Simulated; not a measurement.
**V_Mg in MgO (Fm-3m), charge −2**

Wanted: the geometry of V_Mg at charge −2 in MgO (Fm-3m), and the states that it brings. We take a cell of 54 host atoms with 1 Mg taken out.

Main program and level: unnamed code; plane-wave PAW DFT, r2SCAN; relaxation and single points of a defect supercell at fixed charge in a uniform background.

## (1) The structure

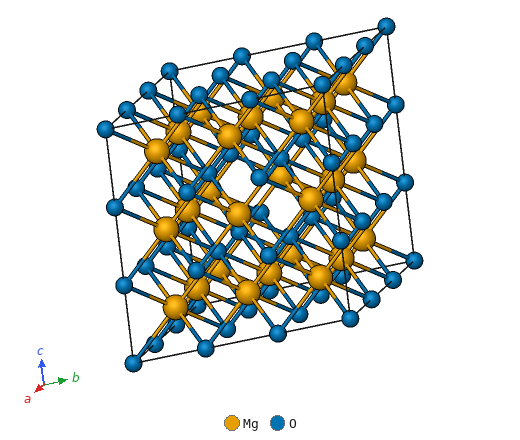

The starting structure, seen slightly off an axis (magnesium orange, oxygen blue). Bonds to atoms that aren't drawn are left out. Some periodic images of atoms are drawn too.

The cell holds 53 atoms: 26 Mg and 27 O. Its edges and angles: a = 9.193 Å, b = 9.193 Å, c = 9.193 Å, α = 60.0°, β = 60.0°, γ = 60.0°. It derives from MgO (space group Fm-3m). Nearest the centre at fractional (0.667, 0.667, 0.333): O28 at 2.17 Å, O32 at 2.17 Å, O44 at 2.17 Å, O34 at 2.17 Å, O50 at 2.17 Å, O46 at 2.17 Å, Mg35 at 3.06 Å, Mg47 at 3.06 Å. The cell carries charge −2.

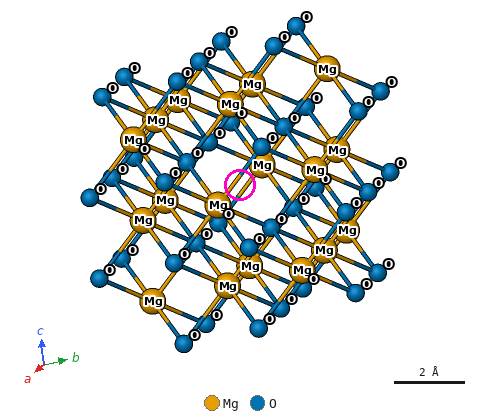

The atoms within 5 Å of the centre. A ring marks the centre wherever it is empty.

Screening for the image-charge correction: ε∞ = 3.24, ε0 = 10.37, from a response run on this crystal (DFPT, PBEsol) at that run's own cell.

The relaxed host is scaled by +3.0 % along all axes; the dielectric constants are those of the unstrained host.

The cell's shortest repeat is 9.2 Å.

## (2) Relaxation, r2SCAN

Random displacements of about 0.05 Å break the site symmetry at the start, so that the relaxation can reach a distorted minimum if there is one. Forces are taken at one point at (¼, ¼, ¼). The cell holds 2 electrons more than the neutral one, with a uniform background that keeps it neutral on the whole.

The input, qm2.relax/input.yaml:

```yaml
crystal:
  lattice:
    - [0.0, 6.5005802, 6.5005802]
    - [6.5005802, 0.0, 6.5005802]
    - [6.5005802, 6.5005802, 0.0]
  atoms:
    - { symbol: Mg, position: [0.0, 0.0, 0.0] }
    - { symbol: O, position: [0.16666667, 0.16666667, 0.16666667] }
    - { symbol: Mg, position: [0.0, 0.0, 0.33333333] }
    - { symbol: O, position: [0.16666667, 0.16666667, 0.5] }
    - { symbol: Mg, position: [0.0, 0.0, 0.66666667] }
    - { symbol: O, position: [0.16666667, 0.16666667, 0.83333333] }
    - { symbol: Mg, position: [0.0, 0.33333333, 0.0] }
    - { symbol: O, position: [0.16666667, 0.5, 0.16666667] }
    - { symbol: Mg, position: [0.0, 0.33333333, 0.33333333] }
    - { symbol: O, position: [0.16666667, 0.5, 0.5] }
    - { symbol: Mg, position: [0.0, 0.33333333, 0.66666667] }
    - { symbol: O, position: [0.16666667, 0.5, 0.83333333] }
    - { symbol: Mg, position: [0.0, 0.66666667, 0.0] }
    - { symbol: O, position: [0.16666667, 0.83333333, 0.16666667] }
    - { symbol: Mg, position: [0.0, 0.66666667, 0.33333333] }
    - { symbol: O, position: [0.16666667, 0.83333333, 0.5] }
    - { symbol: Mg, position: [0.0, 0.66666667, 0.66666667] }
    - { symbol: O, position: [0.16666667, 0.83333333, 0.83333333] }
    - { symbol: Mg, position: [0.33333333, 0.0, 0.0] }
    - { symbol: O, position: [0.5, 0.16666667, 0.16666667] }
    - { symbol: Mg, position: [0.33333333, 0.0, 0.33333333] }
    - { symbol: O, position: [0.5, 0.16666667, 0.5] }
    - { symbol: Mg, position: [0.33333333, 0.0, 0.66666667] }
    - { symbol: O, position: [0.5, 0.16666667, 0.83333333] }
    - { symbol: Mg, position: [0.33333333, 0.33333333, 0.0] }
    - { symbol: O, position: [0.5, 0.5, 0.16666667] }
    - { symbol: Mg, position: [0.33333333, 0.33333333, 0.33333333] }
    - { symbol: O, position: [0.5, 0.5, 0.5] }
    - { symbol: Mg, position: [0.33333333, 0.33333333, 0.66666667] }
    - { symbol: O, position: [0.5, 0.5, 0.83333333] }
    - { symbol: Mg, position: [0.33333333, 0.66666667, 0.0] }
    - { symbol: O, position: [0.5, 0.83333333, 0.16666667] }
    - { symbol: Mg, position: [0.33333333, 0.66666667, 0.33333333] }
    - { symbol: O, position: [0.5, 0.83333333, 0.5] }
    - { symbol: Mg, position: [0.33333333, 0.66666667, 0.66666667] }
    - { symbol: O, position: [0.5, 0.83333333, 0.83333333] }
    - { symbol: Mg, position: [0.66666667, 0.0, 0.0] }
    - { symbol: O, position: [0.83333333, 0.16666667, 0.16666667] }
    - { symbol: Mg, position: [0.66666667, 0.0, 0.33333333] }
    - { symbol: O, position: [0.83333333, 0.16666667, 0.5] }
    - { symbol: Mg, position: [0.66666667, 0.0, 0.66666667] }
    - { symbol: O, position: [0.83333333, 0.16666667, 0.83333333] }
    - { symbol: Mg, position: [0.66666667, 0.33333333, 0.0] }
    - { symbol: O, position: [0.83333333, 0.5, 0.16666667] }
    - { symbol: Mg, position: [0.66666667, 0.33333333, 0.33333333] }
    - { symbol: O, position: [0.83333333, 0.5, 0.5] }
    - { symbol: Mg, position: [0.66666667, 0.33333333, 0.66666667] }
    - { symbol: O, position: [0.83333333, 0.5, 0.83333333] }
    - { symbol: Mg, position: [0.66666667, 0.66666667, 0.0] }
    - { symbol: O, position: [0.83333333, 0.83333333, 0.16666667] }
    - { symbol: O, position: [0.83333333, 0.83333333, 0.5] }
    - { symbol: Mg, position: [0.66666667, 0.66666667, 0.66666667] }
    - { symbol: O, position: [0.83333333, 0.83333333, 0.83333333] }
  host:
    repeats: [3, 3, 3]
    atoms:
      - { symbol: Mg, position: [0.0, 0.0, 0.0] }
      - { symbol: O, position: [0.5, 0.5, 0.5] }
total_charge: -2
basis:
  ecutwfc: 500
  xc_grid: 2
hamiltonian:
  xc: r2scan
  pseudopotentials: { kind: paw, paw: { folder: soft_1 } }
kpoints:
  mp_grid: { grid: [1, 1, 1], shift: [0.25, 0.25, 0.25] }
scf:
  occupations: { method: fixed }
  max_iter: 60
output:
  forces: true
  charged_corrections:
    epsilon: 3.24
    static_epsilon: 10.37
    defect_position: [0.666667, 0.666667, 0.333333]
relax:
  f_tol: 0.02
  max_steps: 80
  random_displacement: { amplitude: 0.05, seed: 2183 }
checkpoint:
  write: "../qm2.relax.run"
  compress: false
  write_wavefunctions: true
  write_every: 100000
```

The run is started by

```bash
> dft run input.yaml --threads 4 --pin off --max-ram 7536MiB --backend cpu --events-out ev --progress --plain --runs-dir out
```

Numbers of over 12 decimals in the logs are rounded to 6 here.

What it wrote:

```text
[... repeated set-up lines and file paths are left out, and long positions are rounded to six places ...]
Engine: dft, aarch64-unknown-linux-gnu
Pseudopotentials: kind: paw
Pseudopotential: Mg, paw, valence charge 10, recommended cutoff 500 eV (meta_gga), soft_1/Mg.paw
Pseudopotential: O, paw, valence charge 6, recommended cutoff 500 eV (meta_gga), soft_1/O.paw
Functional definition: r2SCAN
  parameter k0 = 0.174
  parameter k1 = 0.065
  parameter a1 = 4.9479
  exchange = r2scan_x(k0 = k0, k1 = k1, a1 = a1)
  correlation = r2scan_c
Crystal: 53 atoms, lattice volume = 549.397 Å³
Basis set: ecut = 500 eV, 13851 PW (Γ), exchange–correlation on 144×144×144 points (8 copies of the dense FFT grid, shifted against one another)
Bands: 265, of which v1, the nominal top of the filled ones, is band 212 counted from 1 (211 counted from 0)
Symmetry: 1 space group operations
k-points: 1
Non-local potential: Mg, projectors of the file, l = 0: 3, l = 1: 2, l = 2: 1
Non-local potential: O, projectors of the file, l = 0: 2, l = 1: 2, l = 2: 1
PAW form: soft (Blöchl's): semilocal exchange-correlation on the pseudo side does not see the compensation charge
PAW frozen core: Mg, regenerated for the run's functional (the file was generated under x = pbe(κ = 0.804, μ = 0.219515), c = pbe(β = 0.066725))
PAW frozen core: O, regenerated for the run's functional (the file was generated under x = pbe(κ = 0.804, μ = 0.219515), c = pbe(β = 0.066725))
PAW one-centre angular grid: Mg, 302 points (default); XC on 224 Gauss nodes
PAW one-centre angular grid: O, 302 points (default); XC on 160 Gauss nodes
Initial density: superposition of atomic densities (chi_scale 0.1, normalization cell, long waves kept (reshape's long-wave potential 0.31 eV rms))
Initial wavefunctions: pseudopotential atomic-orbital guess
Functional: x = r2scan, c = r2scan; τ floored in thin density (d = 2e-4 eV/Å³)
iter 1 solved again at ethr=3.02e-3 eV; its pass at ethr=3.10e-3 eV (dr2=1.28e1 eV) is discarded
SCF iter   1: F=—  HF=-65489.184359 eV  |F-HF|=—  |Δ(HF+E_count)|=         —  Δρ=6.84e-2  dr2=1.28e1  dr2_τ=1.33e0  ethr=3.02e-3  ⟨swp⟩=1.0  Hψ=1041  notcnv=0  defer=46
preconditioner: auto → Resta (q_TF=auto, 2.613 Å⁻¹)  ε∞=3.1  [insulator: Δε(μ)=3.378 eV  Ē_g=16.002 eV  n_scr=168 (ndim 8)  ℏωp=23.3 eV  f_vac=0.003  ε∞_Penn≈3.1]
SCF iter   2: F=—  HF=-65497.215958 eV  |F-HF|=—  |Δ(HF+E_count)|=    8.03e0  Δρ=3.48e-2  dr2=4.28e0  dr2_τ=2.31e-1  ethr=3.01e-3  ⟨swp⟩=2.0  Hψ=413  notcnv=0  defer=47
SCF iter   3: F=—  HF=-65500.393985 eV  |F-HF|=—  |Δ(HF+E_count)|=    3.18e0  Δρ=1.22e-2  dr2=3.88e-1  dr2_τ=8.36e-2  ethr=1.01e-3  ⟨swp⟩=3.0  Hψ=435  notcnv=0  defer=51
SCF iter   4: F=—  HF=-65500.522025 eV  |F-HF|=—  |Δ(HF+E_count)|=   1.28e-1  Δρ=2.97e-3  dr2=4.94e-2  dr2_τ=5.92e-3  ethr=9.16e-5  ⟨swp⟩=2.0  Hψ=370  notcnv=0  defer=51
SCF iter   5: F=—  HF=-65500.527753 eV  |F-HF|=—  |Δ(HF+E_count)|=   5.73e-3  Δρ=8.83e-4  dr2=2.70e-3  dr2_τ=3.21e-4  ethr=1.16e-5  ⟨swp⟩=3.0  Hψ=324  notcnv=0  defer=51
SCF iter   6: F=—  HF=-65500.529595 eV  |F-HF|=—  |Δ(HF+E_count)|=   1.84e-3  Δρ=4.11e-4  dr2=6.38e-4  dr2_τ=8.29e-5  ethr=6.38e-7  ⟨swp⟩=2.0  Hψ=329  notcnv=0  defer=51
SCF iter   7: F=—  HF=-65500.529823 eV  |F-HF|=—  |Δ(HF+E_count)|=   2.28e-4  Δρ=5.84e-5  dr2=1.05e-5  dr2_τ=1.33e-6  ethr=1.51e-7  ⟨swp⟩=2.0  Hψ=328  notcnv=0  defer=51
SCF iter   8: F=-65500.529833 eV  HF=-65500.529835 eV  |F-HF|=1.55e-6  |Δ(HF+E_count)|=   1.22e-5  Δρ=2.48e-5  dr2=2.39e-6  dr2_τ=3.00e-7  ethr=2.36e-9  ⟨swp⟩=4.0  Hψ=774  notcnv=0
SCF 1 converged in 8 iterations: F = -65500.529833 eV  dr2 = 2.39e-6
  greatest PAW one-centre occupation: 1.000 electrons in one spin orbital (limit 2), on the Mg atom at site 22 (counted from 0), in its partial waves of l = 0
relax step   1: F+E_penalty+E_count = -65500.52983319 eV  Δ(F+E_penalty+E_count) = +0.000e0 eV  max|allowed force component| = 2.943e0 eV/Å  Δτ_max = 0.0000 Å  (8 SCF iters, dr2 threshold 1.00e-5 eV, accepted)
[... the SCF cycles and remarks between the steps are left out from here to the last step ...]
relax step   2: F+E_penalty+E_count = -65503.25967834 eV  Δ(F+E_penalty+E_count) = -2.730e0 eV  max|allowed force component| = 7.566e-1 eV/Å  Δτ_max = 0.1957 Å  (6 SCF iters, dr2 threshold 1.00e-4 eV, accepted)
relax step   3: F+E_penalty+E_count = -65503.57791337 eV  Δ(F+E_penalty+E_count) = -3.182e-1 eV  max|allowed force component| = 3.523e-2 eV/Å  Δτ_max = 0.0695 Å  (6 SCF iters, dr2 threshold 3.58e-5 eV, accepted)
relax step   4: F+E_penalty+E_count = -65503.57791779 eV  Δ(F+E_penalty+E_count) = -4.415e-6 eV  max|allowed force component| = 3.510e-2 eV/Å  Δτ_max = 0.0000 Å  (4 SCF iters, accepted)
relax step   5: F+E_penalty+E_count = -65503.57833822 eV  Δ(F+E_penalty+E_count) = -4.204e-4 eV  max|allowed force component| = 2.391e-2 eV/Å  Δτ_max = 0.0062 Å  (6 SCF iters, accepted)
SCF iter   1: F=—  HF=-65503.579097 eV  |F-HF|=—  |Δ(HF+E_count)|=         —  Δρ=2.14e-4  dr2=2.43e-4  dr2_τ=2.61e-3  ethr=5.21e-7  ⟨swp⟩=4.0  Hψ=471  notcnv=0  defer=51
SCF iter   2: F=—  HF=-65503.579024 eV  |F-HF|=—  |Δ(HF+E_count)|=   7.28e-5  Δρ=1.18e-4  dr2=8.47e-5  dr2_τ=4.13e-6  ethr=5.73e-8  ⟨swp⟩=2.0  Hψ=382  notcnv=0  defer=51
SCF iter   3: F=—  HF=-65503.578638 eV  |F-HF|=—  |Δ(HF+E_count)|=   3.86e-4  Δρ=3.43e-5  dr2=3.70e-6  dr2_τ=8.60e-7  ethr=2.00e-8  ⟨swp⟩=2.0  Hψ=383  notcnv=0  defer=44
SCF iter   4: F=—  HF=-65503.578638 eV  |F-HF|=—  |Δ(HF+E_count)|=   4.82e-7  Δρ=1.51e-5  dr2=5.99e-7  dr2_τ=7.14e-8  ethr=8.72e-10  ⟨swp⟩=2.0  Hψ=326  notcnv=0  defer=44
SCF iter   5: F=—  HF=-65503.578639 eV  |F-HF|=—  |Δ(HF+E_count)|=   2.87e-7  Δρ=7.08e-6  dr2=1.52e-7  dr2_τ=1.66e-8  ethr=2.36e-11  ⟨swp⟩=4.0  Hψ=779  notcnv=0
SCF iter   6: F=-65503.578639 eV  HF=-65503.578639 eV  |F-HF|=5.09e-11  |Δ(HF+E_count)|=   5.45e-8  Δρ=8.90e-7  dr2=2.17e-9  dr2_τ=3.10e-10  ethr=2.36e-11  ⟨swp⟩=4.0  Hψ=714  notcnv=0
SCF 6 converged in 6 iterations: F = -65503.578639 eV  dr2 = 2.17e-9
relax step   6: F+E_penalty+E_count = -65503.57863877 eV  Δ(F+E_penalty+E_count) = -3.006e-4 eV  max|allowed force component| = 5.369e-3 eV/Å  Δτ_max = 0.0029 Å  (6 SCF iters, accepted)
NSCF: frozen V_eff on 1 k-points
the band table was solved once a step of the walk had ended and its energy, with any forces and stress, was formed, with the checks that follow a solve (1113 applications of the Hamiltonian). They found nothing against the state; [...]
iter 1 solved again at ethr=1.00e-12 eV; its pass at ethr=3.10e-3 eV (dr2=2.20e-9 eV) is discarded
SCF iter   1: F=—  HF=-65503.578639 eV  |F-HF|=—  |Δ(HF+E_count)|=         —  Δρ=8.91e-7  dr2=2.18e-9  dr2_τ=3.09e-10  ethr=1.00e-12  ⟨swp⟩=3.0  Hψ=1031  notcnv=0
SCF iter   2: F=-65503.578639 eV  HF=-65503.578639 eV  |F-HF|=9.46e-11  |Δ(HF+E_count)|=  5.09e-10  Δρ=4.25e-7  dr2=4.20e-10  dr2_τ=4.89e-11  ethr=1.00e-12  ⟨swp⟩=2.0  Hψ=481  notcnv=0
SCF 7 converged in 2 iterations: F = -65503.578639 eV  dr2 = 4.20e-10
NSCF: frozen V_eff on 1 k-points
the band table was solved once a step of the walk had ended and its energy, with any forces and stress, was formed, with the checks that follow a solve (780 applications of the Hamiltonian). They found nothing against the state; [...]
SCF converged after 2 iterations
Free energy (F): -65503.578639 eV
Harris-Foulkes:  -65503.578639 eV  (|F-HF|=9.46e-11)
Internal energy: -65503.578639 eV  (E = F + TS)
E sigma→0 (E₀):  -65503.578639 eV
Fermi energy:    6.475204 eV
--- Per-component energies (eV) ---
  E_band       = -8736.216430
  E_kinetic    = 6489.182757
  E_local      = -46945.638625  (includes V_loc(G=0)·N_el)
  E_nonlocal   = 6465.416099
  E_hartree    = 15772.715822
  E_xc         = -2633.129460
  E_vxc        = -3796.588835  (∫ρ·V_xc dr)
  E_paw        = -12368.602367  (= ΣΔE_a)
  E_vpaw       = -2739.552947  (= ΣTr[D̂ρ^β])
  E_aug_tail   = 0.004174  (compensation charges beyond the density's cutoff)
  E_vtau       = 245.529109  (kinetic-family band-sum trace: ∫τ·v_τ [+ j·A + Jᵃ·Aᵃ] dr)
  E_ewald      = -32281.983220
  E_core_change = -1.543820  (= ΣΔE_core)
  E_smearing   = -0.000000  (= −TS)
  E_closure    = 0.000000  (closes the sum)
  E_deformation_potential = -32.680131  (in the stress; not in F)
  Σ components = -65503.578639   (vs F -65503.578639, Δ=0.00e0)
--- Forces (eV/Å), atoms counted from 1 ---
  atom   1  Mg    -0.00000673     0.00099283    -0.00042333
  atom   2  O      0.00070911     0.00092129    -0.00044057
  [... 10 atoms left out ...]
  atom  13  Mg     0.00034578     0.00019113    -0.00021190
  [... 14 atoms left out ...]
  atom  28  O      0.00375839    -0.00459825    -0.00033077
  [... 3 atoms left out ...]
  atom  32  O     -0.00245961     0.00035752    -0.00450830
  atom  33  Mg     0.00016164     0.00044340     0.00017095
  atom  34  O      0.00140759     0.00363357    -0.00353096
  [... 2 atoms left out ...]
  atom  37  Mg     0.00096298     0.00018741     0.00027041
  [... 6 atoms left out ...]
  atom  44  O      0.00029156    -0.00244728     0.00381283
  [... 1 atom left out ...]
  atom  46  O      0.00236484     0.00071983     0.00514921
  [... 2 atoms left out ...]
  atom  49  Mg     0.00056004     0.00063411    -0.00000867
  atom  50  O     -0.00395606     0.00585643    -0.00009562
  [... 3 atoms left out ...]
  max |Σ_I F_I| component: 2.56e-2 eV/Å
--- Charged-cell corrections in eV (Makov–Payne, q = -2.000 e, ε = 10.370) ---
  F (periodic)     = -65503.578639  (uncorrected; the corrections below are reported, never added to it)
  E_corr1          = +0.979371  (monopole, q²α_M/2εL)
  F Makov-Payne    = -65502.599268  (F + E_corr1; no measured alignment; for a localised charge, not one spread in a band: unchecked)
  no potential alignment in this run, which stands beside a crystal: run the host's input off dft write-host-input, and read the two finished runs by dft place-levels (neither reads a slab, a wire or a sheet, whose cell leaves a vacuum)
--- Band table (eV) ---
  k-point 0: bands = ["-69.2324", "-69.2322", "-69.2310", "-69.2308", [... 257 left out ...] "19.0889", "19.1595", "19.1598", "19.1640"]
--- Relaxed structure (6 steps of the walk, 6 accepted, 0 SCFs on fresh bases) ---
  F+E_penalty+E_count = -65503.57863877 eV   max|allowed force component| = 5.369e-3 eV/Å
  atoms:
    - { symbol: Mg, position: [0.000218, -0.000114, 0.000709] }
    - { symbol: O, position: [0.166882, 0.166499, 0.167215] }
    [... 10 atoms left out ...]
    - { symbol: Mg, position: [-0.008311, 0.666508, 0.009220] }
    [... 14 atoms left out ...]
    - { symbol: O, position: [0.488305, 0.487775, 0.512544] }
    [... 3 atoms left out ...]
    - { symbol: O, position: [0.488245, 0.845096, 0.155334] }
    - { symbol: Mg, position: [0.342221, 0.666539, 0.334051] }
    - { symbol: O, position: [0.488392, 0.845207, 0.512593] }
    [... 2 atoms left out ...]
    - { symbol: Mg, position: [0.666875, -0.008661, 0.009208] }
    [... 6 atoms left out ...]
    - { symbol: O, position: [0.845401, 0.487793, 0.155406] }
    [... 1 atom left out ...]
    - { symbol: O, position: [0.845502, 0.487945, 0.512673] }
    [... 2 atoms left out ...]
    - { symbol: Mg, position: [0.666925, 0.666540, 0.009328] }
    - { symbol: O, position: [0.845465, 0.845254, 0.155478] }
    [... 3 atoms left out ...]
```

The job ended after 81 s (4 threads of Arm Neoverse V1, shared host; peak memory 1.5 GiB; 5.1 min of CPU time).

Relaxation path:

```csv
step,energy less that of the first step (eV),largest force component (eV/Å)
1,0.0000,2.9427
2,-2.7298,0.7566
3,-3.0481,0.0352
4,-3.0481,0.0351
5,-3.0485,0.0239
6,-3.0488,0.0054
```

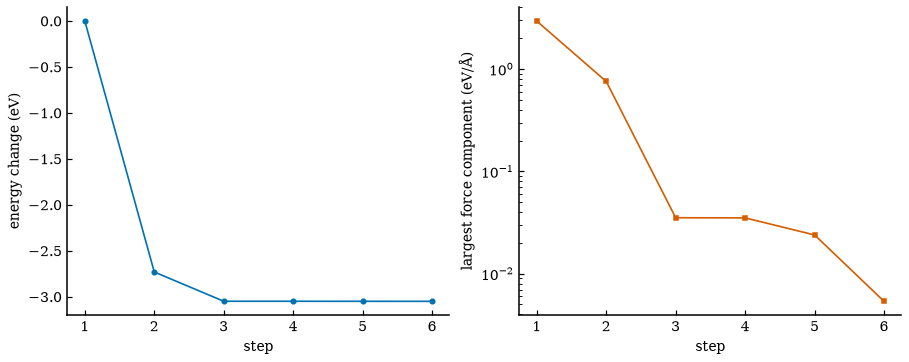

Energy and largest force along the relaxation.

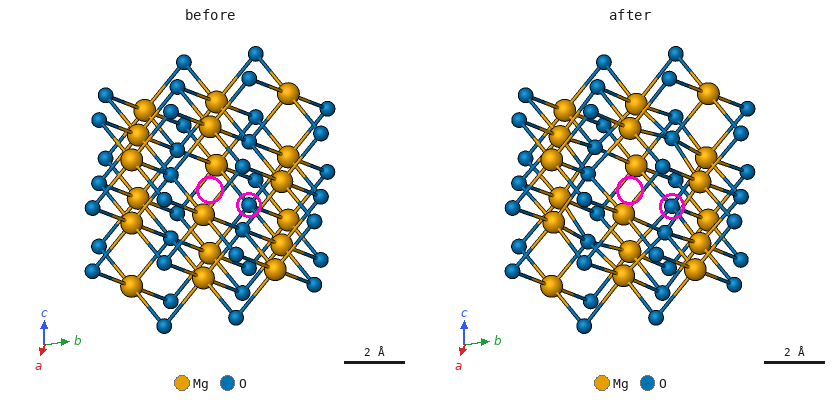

Before and after: the atoms that start within 5 Å of the centre. O32, which moves most, is ringed if it is among them. A ring with no atom in it marks the empty centre.

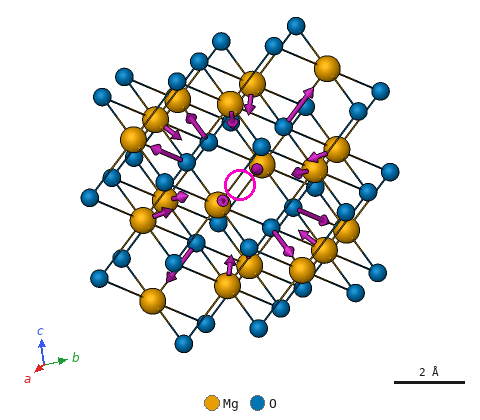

Displacements in the relaxation from the typed sites near the centre, exaggerated, the mean shift taken out; the longest in the cell stands for 0.16 Å. A ring marks the centre wherever it is empty.

The atoms that moved most (Å, from the sites as typed, ahead of the random displacement, the mean shift of all atoms taken out):

```csv
atom,dx,dy,dz,length
O32,-0.001,-0.156,0.000,0.156
O44,-0.156,-0.001,-0.001,0.156
O50,0.001,0.000,0.156,0.156
O28,-0.001,0.000,-0.156,0.156
O34,0.156,0.000,0.001,0.156
O46,0.001,0.156,0.000,0.156
Mg52,-0.057,-0.057,0.000,0.080
Mg15,0.000,-0.057,-0.057,0.080
```

The largest force component ends at 0.0054 eV/Å, within the tolerance of 0.02 eV/Å. The energy fell by 3.05 eV, counted from the randomly displaced start.

The atoms nearest to the centre after the run:

```csv
atom,distance (Å)
O32,2.317
O44,2.319
O28,2.322
O50,2.323
O34,2.326
O46,2.328
Mg49,2.978
Mg33,2.980
Mg45,2.982
Mg37,2.982
Mg13,2.984
Mg21,2.984
Mg39,2.987
Mg9,2.988
Mg35,2.988
Mg15,2.989
```

(Continued in part 2 of 2.)

[Logs are printed without paths, hosts, clocks, repeated set-up lines and the standing remarks that a program may print on its own settings, such as how far it seeks lower states.]

[Hosts, paths, dates, database ids (printed as entryN), source tags and the programs' standing remarks are cut or masked in the printed files.]

[A defect's name tells the site on which it was built; relaxed atoms can leave that site.]

[For some hosts the program warned that the k-mesh of the response run may be too coarse for force constants and the static dielectric constant; such warnings are not shown here.]
